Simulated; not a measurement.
Run report: Ta, geometry relaxation (part 1 of 2)

- system: Ta (R-3m, 1 atom in the cell)
- method: DFT PBE, scalar-relativistic, plane waves, PAW, no spin polarisation

The structure derives from an entry of the Crystallography Open Database. It belongs to a series of runs on one base structure; here: film's bulk on the substrate's plane, third vector and atoms relaxed.

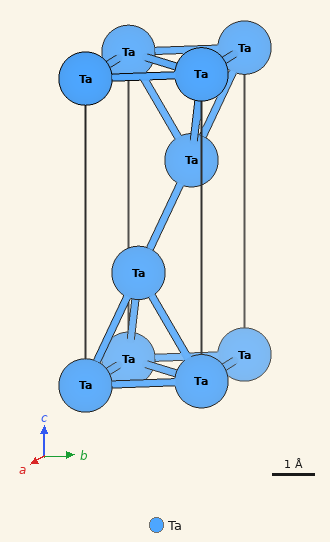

*The input geometry (ball-and-stick view of the cell 3 times as large as that of the calculation, set on its symmetry axes, seen slightly off an axis). An atom can appear more than once, as a periodic image.*

The input:
```yaml
crystal:
  lattice:
    - [2.857151384, 0.0, 0.0]
    - [-1.428575692, 2.474365681, 0.0]
    - [1.428575692, 0.8247885603, 2.5708232023]
  atoms:
    - { symbol: Ta, position: [0.0, 0.0, 0.0] }
basis:
  ecutwfc: 420
kpoints:
  mp_grid: { grid: [12, 12, 13] }
hamiltonian:
  xc: pbe
scf:
  occupations: { method: gaussian, width: 0.1 }
output:
  forces: true
  stress: true
  eigenvalues: true
relax:
  adjacent_minimum: "off"
  f_tol: 0.01
  max_steps: 50
  cell: { fix: [a, b, gamma], stress_tol: 0.1 }
```

Run on 1 thread of Intel Xeon @ 2.50GHz (Skylake/Cascade Lake), 192 GiB of memory available, shared host.

Launched with:
```bash
dft run input.yaml --threads 1 --pin off --max-ram 2560MiB --backend cpu --events-out ev --progress --plain --runs-dir out
```

Output:
```
Warning: crystal.symmetry: narrowed to the stabiliser of the k-point mesh — unitary ops 12 → 4; excluded 8 operations that carry a point of the 12×12×13 mesh (shift [0, 0, 0]) off the mesh (the run samples exactly the mesh kpoints.mp_grid names, as under crystal.symmetry.detect: false, and its converged state has the mesh's symmetry, not the crystal's; ε∞, the Born charges and the force constants of a linear response (`dielectric:` by the response, `phonons.method: dfpt`) are averaged over those of the crystal's operations that the state keeps within a tolerance, where `mesh_tensors`, `unaveraged_element` or `gamma_mean_max_change_ev_ang2` stands beside them; a row that `dielectric.field_direction` solves alone is averaged likewise, with nothing beside; a Γ-centred mesh of equal divisions is mapped onto itself by every operation and keeps the whole group, as does a half-shifted one under kpoints.further_shifts: images)
Engine: dft, x86_64-unknown-linux-gnu
Pseudopotentials: kind: paw
Pseudopotential: Ta, paw, valence charge 13, recommended cutoff 420 eV (normal), Ta.paw
Functional definition: PBE
  parameter kappa = 0.804
  parameter beta = 0.06672455060314922
  exchange = pbe_x(kappa = kappa, mu = beta*pi^2/3)
  correlation = pbe_c(beta = beta)
Crystal: 1 atoms, lattice volume = 18.175 Å³
Basis set: ecut = 420 eV, 339 PW (Γ), exchange–correlation on 40×40×48 points (8 copies of the dense FFT grid, shifted against one another)
Bands: 11, of which v1, the nominal top of the filled ones, is band 7 counted from 1 (6 counted from 0)
Symmetry: 4 space group operations
k-points: 511 of 1872
Non-local potential: Ta, projectors of the file, l = 0: 3, l = 1: 2, l = 2: 2, l = 3: 1
PAW form: soft (Blöchl's): semilocal exchange-correlation on the pseudo side does not see the compensation charge
PAW one-centre angular grid: Ta, 590 points (default); XC on 64 Gauss nodes
Initial density: superposition of atomic densities (neutral atoms: chi_scale 0, normalization atom), corrected by the library's trained network
Initial wavefunctions: pseudopotential atomic-orbital guess
Functional: x = pbe(κ = 0.804, μ = 0.2195149727645171), c = pbe(β = 0.06672455060314922)
SCF iter   1: F=—  HF=-9931.971332 eV  |F-HF|=—  |Δ(HF+E_count)|=         —  Δρ=3.39e-3  dr2=1.33e-3  ethr=1.77e-3  ⟨swp⟩=5.1  Hψ=31514  notcnv=0
preconditioner: auto → none  [metal: Δε(μ)=0.002 eV  Ē_g=8.113 eV  σ=0.100 eV  W_gap=0.01  n_scr=2 (ndim 8)  ℏωp=19.5 eV  f_vac=0.000  D(μ)=1.39/eV (n_scr^D=14)  sad-step TF]
SCF iter   2: F=—  HF=-9931.971117 eV  |F-HF|=—  |Δ(HF+E_count)|=   2.16e-4  Δρ=2.02e-3  dr2=5.24e-4  ethr=1.03e-5  ⟨swp⟩=1.9  Hψ=10706  notcnv=0
SCF iter   3: F=—  HF=-9931.971080 eV  |F-HF|=—  |Δ(HF+E_count)|=   3.69e-5  Δρ=3.55e-4  dr2=1.06e-5  ethr=4.03e-6  ⟨swp⟩=2.2  Hψ=6671  notcnv=0
SCF iter   4: F=—  HF=-9931.971076 eV  |F-HF|=—  |Δ(HF+E_count)|=   3.47e-6  Δρ=1.42e-4  dr2=1.39e-6  ethr=8.17e-8  ⟨swp⟩=1.4  Hψ=6141  notcnv=0
iter 5 did not close the SCF: its close was put off for the readings that it lacked (scf_convergence_deferred on its scf_iter line)
SCF iter   5: F=-9931.971076 eV  HF=-9931.971076 eV  |F-HF|=7.84e-9  |Δ(HF+E_count)|=   9.75e-8  Δρ=1.36e-5  dr2=2.44e-8  ethr=1.07e-8  ⟨swp⟩=1.5  Hψ=6968  notcnv=0
SCF iter   6: F=-9931.971076 eV  HF=-9931.971076 eV  |F-HF|=4.35e-10  |Δ(HF+E_count)|=   1.19e-9  Δρ=3.64e-6  dr2=9.10e-10  ethr=1.88e-10  ⟨swp⟩=2.7  Hψ=20000  notcnv=0
SCF 1 converged in 6 iterations: F = -9931.971076 eV  dr2 = 9.10e-10
  greatest PAW one-centre occupation: 0.999 electrons in one spin orbital (limit 2), on the Ta atom at site 0 (counted from 0), in its partial waves of l = 0
relax step   1: F+E_penalty+E_count = -9931.97107607 eV  Δ(F+E_penalty+E_count) = +0.000e0 eV  max|allowed force component| = 0.000e0 eV/Å  Δτ_max = 0.0000 Å  P = +7.216 GPa  Ω = 18.175 Å³  fix = [a, b, gamma]  reactions: a +11.765, b +8.096 GPa; gamma -2.118 GPa/rad  (6 SCF iters, dr2 threshold 1.00e-7 eV, accepted)
Crystal: 1 atoms, lattice volume = 18.504 Å³
Basis set: ecut = 420 eV, 361 PW (Γ), exchange–correlation on 40×40×48 points (8 copies of the dense FFT grid, shifted against one another)
Initial density: handed on by an earlier stage of this run
Initial wavefunctions: those handed on with the density
iter 1 solved again at ethr=8.71e-6 eV; its pass at ethr=3.10e-3 eV (dr2=1.13e-3 eV) is discarded
SCF iter   1: F=—  HF=-9931.969915 eV  |F-HF|=—  |Δ(HF+E_count)|=         —  Δρ=2.43e-3  dr2=1.08e-3  ethr=8.71e-6  ⟨swp⟩=1.0  Hψ=39112  notcnv=0
preconditioner: auto → none  [metal: Δε(μ)=0.002 eV  Ē_g=7.983 eV  σ=0.100 eV  W_gap=0.01  n_scr=2 (ndim 8)  ℏωp=19.3 eV  f_vac=0.000  D(μ)=1.46/eV (n_scr^D=14)]
SCF iter   2: F=—  HF=-9931.969595 eV  |F-HF|=—  |Δ(HF+E_count)|=   3.21e-4  Δρ=8.25e-4  dr2=6.39e-5  ethr=8.33e-6  ⟨swp⟩=1.7  Hψ=6601  notcnv=0
SCF iter   3: F=—  HF=-9931.969593 eV  |F-HF|=—  |Δ(HF+E_count)|=   1.89e-6  Δρ=2.57e-4  dr2=4.84e-6  ethr=4.92e-7  ⟨swp⟩=1.0  Hψ=5621  notcnv=0
SCF iter   4: F=-9931.969594 eV  HF=-9931.969594 eV  |F-HF|=2.59e-8  |Δ(HF+E_count)|=   1.16e-6  Δρ=1.71e-5  dr2=4.22e-8  ethr=7.69e-10  ⟨swp⟩=4.1  Hψ=22252  notcnv=0
SCF 2 converged in 4 iterations: F = -9931.969594 eV  dr2 = 4.22e-8
relax step   2: F+E_penalty+E_count = -9931.96959389 eV  Δ(F+E_penalty+E_count) = +1.482e-3 eV  max|allowed force component| = 0.000e0 eV/Å  Δτ_max = 0.0000 Å  P = +3.603 GPa  Ω = 18.504 Å³  energy of the carried Pulay correction = -1.266e-4 eV  fix = [a, b, gamma]  (4 SCF iters, dr2 threshold 1.00e-7 eV, rejected (line search))
Crystal: 1 atoms, lattice volume = 18.298 Å³
Basis set: ecut = 420 eV, 343 PW (Γ), exchange–correlation on 40×40×48 points (8 copies of the dense FFT grid, shifted against one another)
iter 1 solved again at ethr=2.31e-6 eV; its pass at ethr=3.10e-3 eV (dr2=3.00e-4 eV) is discarded
SCF iter   1: F=—  HF=-9931.971898 eV  |F-HF|=—  |Δ(HF+E_count)|=         —  Δρ=1.48e-3  dr2=4.00e-4  ethr=2.31e-6  ⟨swp⟩=1.9  Hψ=39321  notcnv=0
preconditioner: auto → none  [metal: Δε(μ)=0.004 eV  Ē_g=8.066 eV  σ=0.100 eV  W_gap=0.02  n_scr=2 (ndim 8)  ℏωp=19.4 eV  f_vac=0.000  D(μ)=1.40/eV (n_scr^D=14)]
SCF iter   2: F=—  HF=-9931.971778 eV  |F-HF|=—  |Δ(HF+E_count)|=   1.21e-4  Δρ=4.92e-4  dr2=2.33e-5  ethr=2.31e-6  ⟨swp⟩=2.2  Hψ=6915  notcnv=0
SCF iter   3: F=—  HF=-9931.971777 eV  |F-HF|=—  |Δ(HF+E_count)|=   6.50e-7  Δρ=1.49e-4  dr2=1.61e-6  ethr=1.80e-7  ⟨swp⟩=1.0  Hψ=5621  notcnv=0
SCF iter   4: F=—  HF=-9931.971778 eV  |F-HF|=—  |Δ(HF+E_count)|=   9.77e-7  Δρ=1.10e-5  dr2=1.58e-8  ethr=1.24e-8  ⟨swp⟩=1.1  Hψ=5804  notcnv=0
SCF iter   5: F=—  HF=-9931.971778 eV  |F-HF|=—  |Δ(HF+E_count)|=   6.33e-9  Δρ=2.12e-6  dr2=2.92e-10  ethr=1.22e-10  ⟨swp⟩=2.0  Hψ=8446  notcnv=0
SCF iter   6: F=-9931.971778 eV  HF=-9931.971778 eV  |F-HF|=5.46e-12  |Δ(HF+E_count)|=  9.09e-11  Δρ=3.62e-7  dr2=5.60e-12  ethr=1.00e-12  ⟨swp⟩=4.7  Hψ=18249  notcnv=0
SCF 3 converged in 6 iterations: F = -9931.971778 eV  dr2 = 5.60e-12
relax step   3: F+E_penalty+E_count = -9931.97177792 eV  Δ(F+E_penalty+E_count) = -7.019e-4 eV  max|allowed force component| = 0.000e0 eV/Å  Δτ_max = 0.0000 Å  P = +5.808 GPa  Ω = 18.298 Å³  energy of the carried Pulay correction = -4.751e-5 eV  fix = [a, b, gamma]  reactions: a +10.179, b +7.341 GPa; gamma -1.639 GPa/rad  (6 SCF iters, accepted)
Crystal: 1 atoms, lattice volume = 18.309 Å³
Basis set: ecut = 420 eV, 349 PW (Γ), exchange–correlation on 40×40×48 points (8 copies of the dense FFT grid, shifted against one another)
iter 1 solved again at ethr=4.83e-6 eV; its pass at ethr=3.10e-3 eV (dr2=6.28e-4 eV) is discarded
SCF iter   1: F=—  HF=-9931.974763 eV  |F-HF|=—  |Δ(HF+E_count)|=         —  Δρ=2.91e-3  dr2=6.03e-4  ethr=4.83e-6  ⟨swp⟩=2.8  Hψ=43919  notcnv=0
preconditioner: auto → none  [metal: Δε(μ)=0.001 eV  Ē_g=8.064 eV  σ=0.100 eV  W_gap=0.01  n_scr=2 (ndim 8)  ℏωp=19.4 eV  f_vac=0.000  D(μ)=1.42/eV (n_scr^D=14)]
SCF iter   2: F=—  HF=-9931.974787 eV  |F-HF|=—  |Δ(HF+E_count)|=   2.45e-5  Δρ=1.46e-3  dr2=1.36e-4  ethr=4.64e-6  ⟨swp⟩=1.0  Hψ=5621  notcnv=0
SCF iter   3: F=—  HF=-9931.974809 eV  |F-HF|=—  |Δ(HF+E_count)|=   2.21e-5  Δρ=1.03e-4  dr2=1.12e-6  ethr=1.05e-6  ⟨swp⟩=1.0  Hψ=5621  notcnv=0
SCF iter   4: F=—  HF=-9931.974809 eV  |F-HF|=—  |Δ(HF+E_count)|=   1.43e-8  Δρ=9.44e-6  dr2=5.47e-9  ethr=7.69e-10  ⟨swp⟩=6.0  Hψ=27374  notcnv=0
SCF iter   5: F=-9931.974809 eV  HF=-9931.974809 eV  |F-HF|=1.60e-10  |Δ(HF+E_count)|=  7.39e-10  Δρ=2.59e-6  dr2=2.84e-10  ethr=4.21e-11  ⟨swp⟩=2.0  Hψ=19044  notcnv=0
SCF 4 converged in 5 iterations: F = -9931.974809 eV  dr2 = 2.84e-10
relax step   4: F+E_penalty+E_count = -9931.97480938 eV  Δ(F+E_penalty+E_count) = -3.031e-3 eV  max|allowed force component| = 0.000e0 eV/Å  Δτ_max = 0.0000 Å  P = +5.590 GPa  Ω = 18.309 Å³  energy of the carried Pulay correction = -5.195e-5 eV  fix = [a, b, gamma]  reactions: a +8.581, b +8.637 GPa; gamma +0.032 GPa/rad  (5 SCF iters, dr2 threshold 1.00e-7 eV, accepted)
Crystal: 1 atoms, lattice volume = 18.354 Å³
Basis set: ecut = 420 eV, 359 PW (Γ), exchange–correlation on 40×40×48 points (8 copies of the dense FFT grid, shifted against one another)
iter 1 solved again at ethr=2.04e-5 eV; its pass at ethr=3.10e-3 eV (dr2=2.66e-3 eV) is discarded
SCF iter   1: F=—  HF=-9931.997449 eV  |F-HF|=—  |Δ(HF+E_count)|=         —  Δρ=5.86e-3  dr2=2.63e-3  ethr=2.04e-5  ⟨swp⟩=1.5  Hψ=41965  notcnv=0
preconditioner: auto → none  [metal: Δε(μ)=0.004 eV  Ē_g=8.057 eV  σ=0.100 eV  W_gap=0.02  n_scr=2 (ndim 8)  ℏωp=19.4 eV  f_vac=0.000  D(μ)=1.34/eV (n_scr^D=14)]
SCF iter   2: F=—  HF=-9931.997537 eV  |F-HF|=—  |Δ(HF+E_count)|=   8.83e-5  Δρ=2.92e-3  dr2=5.88e-4  ethr=2.02e-5  ⟨swp⟩=1.0  Hψ=5621  notcnv=0
SCF iter   3: F=—  HF=-9931.997623 eV  |F-HF|=—  |Δ(HF+E_count)|=   8.54e-5  Δρ=2.11e-4  dr2=5.10e-6  ethr=4.53e-6  ⟨swp⟩=1.0  Hψ=5621  notcnv=0
SCF iter   4: F=—  HF=-9931.997623 eV  |F-HF|=—  |Δ(HF+E_count)|=   4.54e-7  Δρ=2.43e-5  dr2=3.51e-8  ethr=7.69e-10  ⟨swp⟩=3.9  Hψ=27839  notcnv=0
SCF iter   5: F=-9931.997623 eV  HF=-9931.997623 eV  |F-HF|=1.69e-10  |Δ(HF+E_count)|=   1.18e-8  Δρ=3.99e-6  dr2=1.16e-9  ethr=2.70e-10  ⟨swp⟩=2.3  Hψ=18588  notcnv=0
SCF 5 converged in 5 iterations: F = -9931.997623 eV  dr2 = 1.16e-9
relax step   5: F+E_penalty+E_count = -9931.99762304 eV  Δ(F+E_penalty+E_count) = -2.281e-2 eV  max|allowed force component| = 0.000e0 eV/Å  Δτ_max = 0.0000 Å  P = +4.637 GPa  Ω = 18.354 Å³  energy of the carried Pulay correction = -7.008e-5 eV  fix = [a, b, gamma]  reactions: a +5.895, b +10.884 GPa; gamma +2.881 GPa/rad  (5 SCF iters, dr2 threshold 1.00e-7 eV, accepted)
Crystal: 1 atoms, lattice volume = 18.111 Å³
Basis set: ecut = 420 eV, 355 PW (Γ), exchange–correlation on 40×40×48 points (8 copies of the dense FFT grid, shifted against one another)
iter 1 solved again at ethr=3.98e-5 eV; its pass at ethr=3.10e-3 eV (dr2=5.17e-3 eV) is discarded
SCF iter   1: F=—  HF=-9932.055836 eV  |F-HF|=—  |Δ(HF+E_count)|=         —  Δρ=7.46e-3  dr2=5.17e-3  ethr=3.98e-5  ⟨swp⟩=1.1  Hψ=43202  notcnv=0
preconditioner: auto → none  [metal: Δε(μ)=0.006 eV  Ē_g=8.201 eV  σ=0.100 eV  W_gap=0.03  n_scr=4 (ndim 8)  ℏωp=19.5 eV  f_vac=0.000  D(μ)=1.19/eV (n_scr^D=14)]
SCF iter   2: F=—  HF=-9932.055563 eV  |F-HF|=—  |Δ(HF+E_count)|=   2.74e-4  Δρ=3.55e-3  dr2=9.04e-4  ethr=3.98e-5  ⟨swp⟩=1.0  Hψ=5621  notcnv=0
SCF iter   3: F=—  HF=-9932.055703 eV  |F-HF|=—  |Δ(HF+E_count)|=   1.40e-4  Δρ=5.45e-4  dr2=2.15e-5  ethr=6.95e-6  ⟨swp⟩=1.0  Hψ=5621  notcnv=0
SCF iter   4: F=—  HF=-9932.055710 eV  |F-HF|=—  |Δ(HF+E_count)|=   6.64e-6  Δρ=3.83e-5  dr2=9.14e-8  ethr=7.69e-10  ⟨swp⟩=4.7  Hψ=30929  notcnv=0
SCF iter   5: F=-9932.055710 eV  HF=-9932.055710 eV  |F-HF|=9.26e-10  |Δ(HF+E_count)|=   2.30e-8  Δρ=6.88e-6  dr2=4.06e-9  ethr=7.03e-10  ⟨swp⟩=2.3  Hψ=18647  notcnv=0
SCF 6 converged in 5 iterations: F = -9932.055710 eV  dr2 = 4.06e-9
relax step   6: F+E_penalty+E_count = -9932.05570956 eV  Δ(F+E_penalty+E_count) = -5.809e-2 eV  max|allowed force component| = 0.000e0 eV/Å  Δτ_max = 0.0000 Å  P = +6.555 GPa  Ω = 18.111 Å³  energy of the carried Pulay correction = +2.074e-5 eV  fix = [a, b, gamma]  reactions: a +6.990, b +16.294 GPa; gamma +5.372 GPa/rad  (5 SCF iters, dr2 threshold 1.00e-7 eV, accepted)
Crystal: 1 atoms, lattice volume = 17.646 Å³
Basis set: ecut = 420 eV, 347 PW (Γ), exchange–correlation on 40×40×48 points (8 copies of the dense FFT grid, shifted against one another)
iter 1 solved again at ethr=4.41e-5 eV; its pass at ethr=3.10e-3 eV (dr2=5.74e-3 eV) is discarded
SCF iter   1: F=—  HF=-9932.094333 eV  |F-HF|=—  |Δ(HF+E_count)|=         —  Δρ=7.09e-3  dr2=5.81e-3  ethr=4.41e-5  ⟨swp⟩=1.0  Hψ=41675  notcnv=0
preconditioner: auto → none  [metal: Δε(μ)=0.010 eV  Ē_g=8.442 eV  σ=0.100 eV  W_gap=0.06  n_scr=4 (ndim 8)  ℏωp=19.8 eV  f_vac=0.000  D(μ)=0.80/eV (n_scr^D=12)]
SCF iter   2: F=—  HF=-9932.093271 eV  |F-HF|=—  |Δ(HF+E_count)|=   1.06e-3  Δρ=3.07e-3  dr2=7.03e-4  ethr=4.41e-5  ⟨swp⟩=1.0  Hψ=5621  notcnv=0
SCF iter   3: F=—  HF=-9932.093341 eV  |F-HF|=—  |Δ(HF+E_count)|=   7.02e-5  Δρ=6.79e-4  dr2=3.03e-5  ethr=5.41e-6  ⟨swp⟩=1.0  Hψ=5621  notcnv=0
SCF iter   4: F=—  HF=-9932.093350 eV  |F-HF|=—  |Δ(HF+E_count)|=   8.76e-6  Δρ=3.01e-5  dr2=5.27e-8  ethr=7.69e-10  ⟨swp⟩=5.3  Hψ=30426  notcnv=0
SCF iter   5: F=-9932.093350 eV  HF=-9932.093350 eV  |F-HF|=3.53e-10  |Δ(HF+E_count)|=   1.19e-8  Δρ=4.66e-6  dr2=1.09e-9  ethr=4.05e-10  ⟨swp⟩=2.3  Hψ=18260  notcnv=0
SCF 7 converged in 5 iterations: F = -9932.093350 eV  dr2 = 1.09e-9
relax step   7: F+E_penalty+E_count = -9932.09334978 eV  Δ(F+E_penalty+E_count) = -3.764e-2 eV  max|allowed force component| = 0.000e0 eV/Å  Δτ_max = 0.0000 Å  P = +11.283 GPa  Ω = 17.646 Å³  energy of the carried Pulay correction = +1.989e-4 eV  fix = [a, b, gamma]  reactions: a +10.086, b +20.818 GPa; gamma +6.196 GPa/rad  (5 SCF iters, dr2 threshold 1.00e-7 eV, accepted)
```

The PBE cell relaxation behind this took 93 s (wall time) on one thread of Intel Xeon Platinum 8259CL (Skylake/Cascade Lake). The machine was shared with other jobs. The program was a development build.
